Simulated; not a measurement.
**Li: single-point calculation**

- system: Li (Fm-3m, 1 atom in the cell)
- method: DFT r2SCAN, scalar-relativistic, plane waves, PAW, no spin polarisation

The structure derives from an entry of the Crystallography Open Database. Figures and captions count atoms from 1; the log counts them from 0 in places.

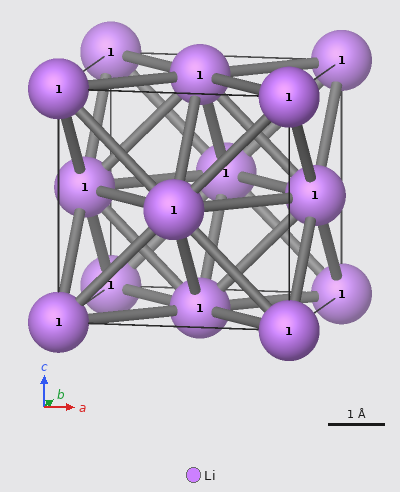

*The input geometry (ball-and-stick view of the cell 4 times as large as that of the calculation, set on its symmetry axes, seen at an oblique angle; atoms are numbered from 1 in the order of the input).*

Near neighbours in the crystal (not all of them lie inside the picture): Li has 12 Li at 3.03 Å.

**Key numbers**

| quantity | value |
| --- | --- |
| outcome | converged |
| space group (tolerance 0.01 Å) | Fm-3m (225) |
| electrons treated | 3 |
| free energy | −205.1346 eV |
| Fermi energy | 1.135 eV |
| gap on the k-point mesh | none (metallic) |
| pressure | 0.89 GPa |
| largest force (length of the vector) | under 0.001 eV/Å |
| hardware | 1 thread of Arm Neoverse V1, 112 GiB of memory available, shared host |
| wall time | 2.8 s |
| peak memory | 0.28 GiB |

**The input**
```yaml
crystal:
  lattice:
    - [0.0, 2.1435335537, 2.1435335537]
    - [2.1435335537, 0.0, 2.1435335537]
    - [2.1435335537, 2.1435335537, 0.0]
  atoms:
    - { symbol: Li, position: [0.0, 0.0, 0.0] }
basis:
  ecutwfc: 500
kpoints:
  mp_grid: { grid: [16, 16, 16] }
hamiltonian:
  xc: r2scan
scf:
  occupations: { method: gaussian, width: 0.1 }
output:
  forces: true
  stress: true
  eigenvalues: true
```

Launch command:
```bash
dft run input.yaml --threads 1 --pin off --max-ram 2560MiB --backend cpu --events-out ev --progress --plain --runs-dir out
```

**The program's output**
```
Engine: dft, aarch64-unknown-linux-gnu
Pseudopotentials: kind: paw
Pseudopotential: Li, paw, valence charge 3, recommended cutoff 500 eV (meta_gga), Li.paw
Functional definition: r2SCAN
  parameter k0 = 0.174
  parameter k1 = 0.065
  parameter a1 = 4.9479
  exchange = r2scan_x(k0 = k0, k1 = k1, a1 = a1)
  correlation = r2scan_c
Crystal: 1 atoms, lattice volume = 19.698 Å³
Basis set: ecut = 500 eV, 531 PW (Γ), exchange–correlation on 96×96×96 points (64 copies of the dense FFT grid, shifted against one another)
Bands: 6, of which v1, the nominal top of the filled ones, is band 2 counted from 1 (1 counted from 0)
Symmetry: 48 space group operations
Space group: Fm-3m (ITA 225), of the structure as read, at distance tolerance 2.7e-5 Å
k-points: 145 of 4096
Non-local potential: Li, projectors of the file, l = 0: 3, l = 1: 2, l = 2: 1
PAW form: soft (Blöchl's): semilocal exchange-correlation on the pseudo side does not see the compensation charge
PAW one-centre angular grid: Li, 302 points (default); XC on 327 of its mesh's 2665 points in the sphere
Initial density: superposition of atomic densities (neutral atoms: chi_scale 0, normalization atom), corrected by the library's trained network
Initial wavefunctions: pseudopotential atomic-orbital guess
Functional: x = r2scan, c = r2scan; τ floored in thin density (d = 2e-4 eV/Å³)
SCF iter   1: F=—  HF=-205.135023 eV  |F-HF|=—  |Δ(HF+E_count)|=         —  Δρ=2.29e-3  dr2=2.81e-4  dr2_τ=4.01e-4  ethr=1.77e-3  ⟨swp⟩=4.8  Hψ=7015  notcnv=0
preconditioner: auto → none  [metal: Δε(μ)=0.086 eV  Ē_g=11.583 eV  σ=0.100 eV  W_gap=0.43  n_scr=0 (ndim 8)  ℏωp=8.4 eV  f_vac=0.000  D(μ)=0.40/eV (n_scr^D=0)]
SCF iter   2: F=—  HF=-205.134583 eV  |F-HF|=—  |Δ(HF+E_count)|=   4.40e-4  Δρ=1.09e-3  dr2=7.00e-5  dr2_τ=5.79e-6  ethr=9.35e-6  ⟨swp⟩=2.0  Hψ=2849  notcnv=0  defer=51
SCF iter   3: F=—  HF=-205.134581 eV  |F-HF|=—  |Δ(HF+E_count)|=   2.11e-6  Δρ=4.11e-5  dr2=2.42e-7  dr2_τ=1.26e-7  ethr=2.33e-6  ⟨swp⟩=2.0  Hψ=1046  notcnv=0  defer=51
iter 4 did not close the SCF: its close was put off for the readings that it lacked (scf_convergence_deferred on its scf_iter line)
SCF iter   4: F=-205.134583 eV  HF=-205.134583 eV  |F-HF|=1.18e-8  |Δ(HF+E_count)|=   2.11e-6  Δρ=1.53e-5  dr2=1.20e-8  dr2_τ=1.99e-9  ethr=8.08e-9  ⟨swp⟩=2.0  Hψ=1048  notcnv=0  defer=51
iter 5 did not close the SCF: its close was put off for the readings that it lacked (scf_convergence_deferred on its scf_iter line)
SCF iter   5: F=-205.134583 eV  HF=-205.134583 eV  |F-HF|=4.16e-10  |Δ(HF+E_count)|=   8.56e-9  Δρ=1.70e-6  dr2=1.32e-10  dr2_τ=4.35e-11  ethr=3.99e-10  ⟨swp⟩=2.0  Hψ=1046  notcnv=0  defer=51
SCF iter   6: F=-205.134583 eV  HF=-205.134583 eV  |F-HF|=7.96e-13  |Δ(HF+E_count)|=  4.41e-10  Δρ=9.63e-8  dr2=5.66e-13  dr2_τ=3.88e-14  ethr=4.41e-12  ⟨swp⟩=2.3  Hψ=2952  notcnv=0
SCF 1 converged in 6 iterations: F = -205.134583 eV  dr2 = 5.66e-13
  greatest PAW one-centre occupation: 0.999 electrons in one spin orbital (limit 2), on the Li atom at site 0 (counted from 0), in its partial waves of l = 0
```

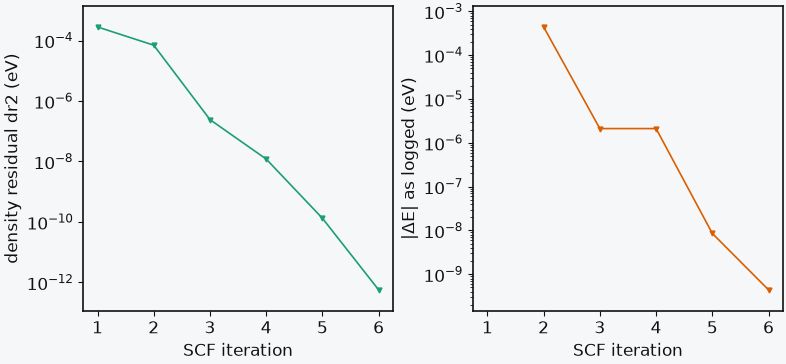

*Convergence of the self-consistent field: density residual dr2 and size of the energy change against the SCF iteration.*

The residual falls at every step.

```
SCF converged after 6 iterations
Free energy (F): -205.134583 eV
Harris-Foulkes:  -205.134583 eV  (|F-HF|=7.96e-13)
Internal energy: -205.132616 eV  (E = F + TS)
E sigma→0 (E₀):  -205.133600 eV
Entropy (-TS):   -0.001967 eV (-1.967 meV/atom)
Fermi energy:    1.135305 eV
--- Per-component energies (eV) ---
  E_band       = -94.101907
  E_kinetic    = 21.343520
  E_local      = -131.390473  (includes V_loc(G=0)·N_el)
  E_nonlocal   = -33.298989
  E_hartree    = 39.024448
  E_xc         = -9.688672
  E_vxc        = -13.798173  (∫ρ·V_xc dr)
  E_paw        = -21.822816  (= ΣΔE_a)
  E_vpaw       = -15.833916  (= ΣTr[D̂ρ^β])
  E_aug_tail   = -0.000101  (compensation charges beyond the density's cutoff)
  E_vtau       = 0.827322  (kinetic-family band-sum trace: ∫τ·v_τ [+ j·A + Jᵃ·Aᵃ] dr)
  E_ewald      = -69.299533
  E_smearing   = -0.001967  (= −TS)
  E_closure    = 0.000000  (closes the sum)
  Σ components = -205.134583   (vs F -205.134583, Δ=0.00e0)
--- Forces (eV/Å), atoms counted from 1 ---
  atom   1  Li     0.00000000    -0.00000000     0.00000000
  max |Σ_I F_I| component: 3.34e-33 eV/Å
--- Stress (GPa, compression-positive) ---
        0.893186      -0.000000      -0.000000
        0.000000       0.893186      -0.000000
       -0.000000      -0.000000       0.893186
  P = ⅓ Tr σ = 0.8932 GPa (8.932 kbar)
--- Band table (eV; the first three rows and the last of 145) ---
  k-point 0: bands = ["-46.8807", "-2.8067", "17.3636", "17.3636", "17.3636", "20.9297"]
  k-point 1: bands = ["-46.8799", "-2.7287", "16.3750", "17.1531", "17.1531", "20.3378"]
  k-point 2: bands = ["-46.8776", "-2.4948", "14.3186", "16.7059", "16.7059", "20.3272"]
  k-point 144: bands = ["-46.8525", "5.0483", "5.0483", "5.9535", "10.9300", "20.1291"]
```
